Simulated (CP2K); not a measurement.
# BrI (iodine monobromide), step by step

Aim: a geometry optimisation (IPEA1-xTB), then a short trajectory (IPEA1-xTB) of BrI (iodine monobromide). 

The calculation is run with CP2K 2026.2.

**Measured values to compare with.**

From NIST CCCBDB, for the gas: dipole moment 0.74 D.

The session ends by setting its results against them.

### 1 The structure to begin with

BrI: 2 atoms, total charge 0, spin state singlet. SMILES: `BrI`. Geometry: relaxed at GFN2-xTB. The run starts from this shape.

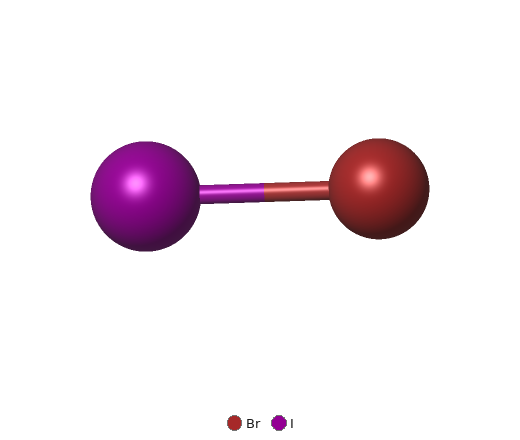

Viewed from a chosen angle; bromine red, iodine purple.

### 2 A geometry optimisation at IPEA1-xTB (run 1)

gas.inp reads:

```
&GLOBAL
    PROJECT_NAME gas
    RUN_TYPE GEO_OPT
    PRINT_LEVEL LOW
&END GLOBAL

&FORCE_EVAL
    METHOD Quickstep
    &DFT
        &QS
            METHOD XTB
            EPS_DEFAULT 1.0E-10
            &XTB
                GFN_TYPE TBLITE
                &TBLITE
                    METHOD IPEA1
                &END TBLITE
                CHECK_ATOMIC_CHARGES F
            &END XTB
        &END QS
        &POISSON
            PERIODIC NONE
            POISSON_SOLVER ANALYTIC
        &END POISSON
        &SCF
            SCF_GUESS ATOMIC
            EPS_SCF 1.0E-07
            MAX_SCF 150
            ADDED_MOS 4
            &DIAGONALIZATION
                ALGORITHM STANDARD
            &END DIAGONALIZATION
            &MIXING
                METHOD DIRECT_P_MIXING
                ALPHA 0.4
            &END MIXING
        &END SCF
        &PRINT
            &MOMENTS
                PERIODIC F
                REFERENCE COM
                MAX_MOMENT 1
            &END MOMENTS
            &MULLIKEN OFF
            &END MULLIKEN
            &HIRSHFELD OFF
            &END HIRSHFELD
        &END PRINT
    &END DFT
    &SUBSYS
        &CELL
            ABC 8 8 10.5
            PERIODIC NONE
        &END CELL
        &COORD
            Br     0.000000     0.000000     0.000000
            I      0.000000     0.000000     2.457970
        &END COORD
        &TOPOLOGY
            &CENTER_COORDINATES
            &END CENTER_COORDINATES
        &END TOPOLOGY
    &END SUBSYS
&END FORCE_EVAL

&MOTION
    &GEO_OPT
        OPTIMIZER BFGS
        MAX_ITER 100
        MAX_FORCE 4.5E-04
        RMS_FORCE 3.0E-04
    &END GEO_OPT
    &PRINT
        &TRAJECTORY
            &EACH
                GEO_OPT 1
            &END EACH
        &END TRAJECTORY
        &FORCES ON
            &EACH
                GEO_OPT 1
            &END EACH
        &END FORCES
        &RESTART OFF
        &END RESTART
        &RESTART_HISTORY OFF
        &END RESTART_HISTORY
    &END PRINT
&END MOTION
```

Command:

```console
$ OMP_NUM_THREADS=1 cp2k.psmp -i gas.inp -o gas.out
```

The log of the run:

```text
CP2K| version string:                                       CP2K version 2026.2
 CP2K| Input file name                                                   gas.inp

[... 109 lines left out ...]
  Total energy (extrapolated to T->0):                         -7.85541546476876
[... 54 lines left out ...]
  Total energy (extrapolated to T->0):                         -7.85511393971838
[... 66 lines left out ...]
  Core Hamiltonian energy:                                     -7.86538069171233
[... 36 lines left out ...]
 OPT| Convergence limit for RMS step size                           0.0015000000
[... 51 lines left out ...]
 TB_DIPOLE| Dipole type                                             non-periodic
[... 45 lines left out ...]
  gas-FINAL-1_3.cif
[... 38 lines left out ...]
 TB_DIPOLE| Derivative [a.u.]       0.00000000       0.00000000       0.00000000
[... 29 lines left out ...]
 -------------------------------------------------------------------------------
```

Wall time 0.94 s (1 thread of Intel Xeon 6975P-C (Granite Rapids), shared host); peak memory 0.19 GiB.

Steps, from the record of the run:

| step | energy from the first frame kept (eV) | largest force (eV/Å) |
| --- | --- | --- |
| 1 | 0.0000 | 0.6537 |
| 2 | -0.0129 | 0.0396 |
| 3 | -0.0130 | 0.0039 |
| 4 | -0.0130 | 0.0039 |

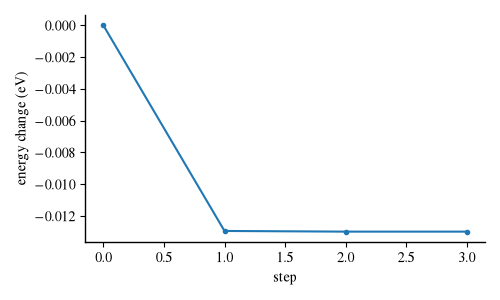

Energy along the run.

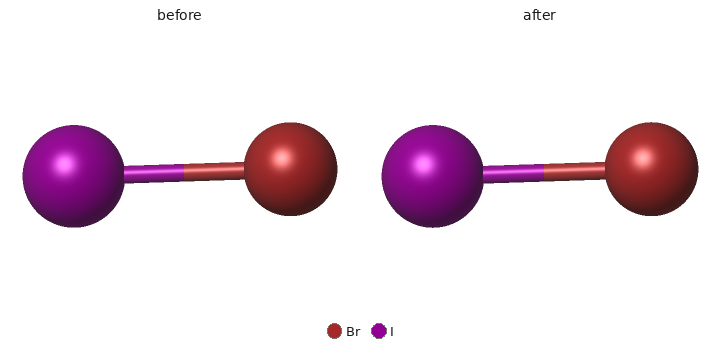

Before and after, at one scale.

After the run. Bond lengths: Br1–I2 2.480 Å.

### 3 Molecular dynamics at IPEA1-xTB (NVE dynamics) (run 2)

gas.inp reads:

```
&GLOBAL
  PROJECT gas
  RUN_TYPE MD
  PRINT_LEVEL LOW
  SEED 5525
&END GLOBAL

&FORCE_EVAL
  METHOD QS
  &DFT
    &QS
      METHOD XTB
      EPS_DEFAULT 1.0E-10
      &XTB
        GFN_TYPE TBLITE
        &TBLITE
          METHOD IPEA1
        &END TBLITE
        CHECK_ATOMIC_CHARGES F
      &END XTB
    &END QS
    &POISSON
      PERIODIC NONE
      POISSON_SOLVER ANALYTIC
    &END POISSON
    &SCF
      SCF_GUESS ATOMIC
      EPS_SCF 1.0E-07
      MAX_SCF 150
      ADDED_MOS 4
      &DIAGONALIZATION
        ALGORITHM STANDARD
      &END DIAGONALIZATION
      &MIXING
        METHOD DIRECT_P_MIXING
        ALPHA 0.4
      &END MIXING
    &END SCF
    &PRINT
      &MOMENTS
        PERIODIC F
        REFERENCE COM
        MAX_MOMENT 1
      &END MOMENTS
      &MULLIKEN OFF
      &END MULLIKEN
      &HIRSHFELD OFF
      &END HIRSHFELD
    &END PRINT
  &END DFT
  &SUBSYS
    &CELL
      ABC 8 8 10.5
      PERIODIC NONE
    &END CELL
    &COORD
      Br     4.000000     4.000000     4.010002
      I      4.000000     4.000000     6.489998
    &END COORD
    &TOPOLOGY
      &CENTER_COORDINATES
      &END CENTER_COORDINATES
    &END TOPOLOGY
  &END SUBSYS
&END FORCE_EVAL

&MOTION
  &MD
    ENSEMBLE NVE
    STEPS 30
    TIMESTEP 0.5
    TEMPERATURE 300
  &END MD
  &PRINT
    &TRAJECTORY
      &EACH
        MD 1
      &END EACH
    &END TRAJECTORY
    &FORCES ON
      &EACH
        MD 1
      &END EACH
    &END FORCES
    &RESTART OFF
    &END RESTART
    &RESTART_HISTORY OFF
    &END RESTART_HISTORY
  &END PRINT
&END MOTION
```

Command:

```console
$ OMP_NUM_THREADS=1 cp2k.psmp -i gas.inp > gas.out 2>&1
```

The log of the run:

```text
CP2K| version string:                                       CP2K version 2026.2
 CP2K| Input file name                                                   gas.inp

[... 314 lines left out ...]
  Total energy:                                                -7.85559097660270
[... 290 lines left out ...]
  Core Hamiltonian energy:                                     -7.86539903482326
[... 247 lines left out ...]
 TB_DIPOLE| Dipole type                                             non-periodic
[... 284 lines left out ...]
  Electrostatic energy:                                         0.00072932809868
[... 247 lines left out ...]
 TB_DIPOLE| Moment [a.u.]          -0.00164177      -0.00054975       0.18664709
[... 284 lines left out ...]
  Non-self consistent dispersion energy:                       -0.00048583871595
[... 247 lines left out ...]
 TB_DIPOLE| Derivative [a.u.]      -0.00000378      -0.00000127       0.00000061
[... 43 lines left out ...]
 -------------------------------------------------------------------------------
```

Run time: 1.2 s. Hardware: 1 thread of Intel Xeon 6975P-C (Granite Rapids), shared host; peak memory 0.19 GiB.

Steps, from the record of the run:

```
step  potential energy change (eV)  largest force (eV/Å)  temperature (K)
   0                        0.0000                0.0039              300
   2                        0.0000                0.0057              300
   4                        0.0000                0.0154              300
   6                        0.0000                0.0250              300
   8                        0.0000                0.0345              299
  10                        0.0001                0.0439              299
  12                        0.0001                0.0531              298
  14                        0.0001                0.0622              298
  16                        0.0001                0.0710              297
  18                        0.0002                0.0796              296
  20                        0.0002                0.0880              295
  22                        0.0003                0.0960              294
  24                        0.0003                0.1037              293
  26                        0.0003                0.1111              292
  28                        0.0004                0.1181              291
  30                        0.0004                0.1247              290
```

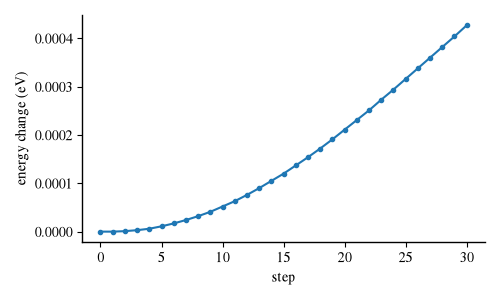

Energy along the run.

### 4 Outcome

| quantity | value |
| --- | --- |
| run 1, IPEA1-xTB: total energy at the end | -7.85559 Eh |
| run 1, IPEA1-xTB: dipole moment (from atomic charges alone) | 0.47 D |
| run 1, IPEA1-xTB: bond length | 2.480 Å |
| run 2, IPEA1-xTB: potential energy of the last frame | -7.85558 Eh |

The optimisation (run 1, IPEA1-xTB) took 3 steps and changed the energy by -0.005 eV. At IPEA1-xTB: The measured dipole moment is 0.74 D (NIST CCCBDB); the computed value is 0.27 D (36 %) too low.
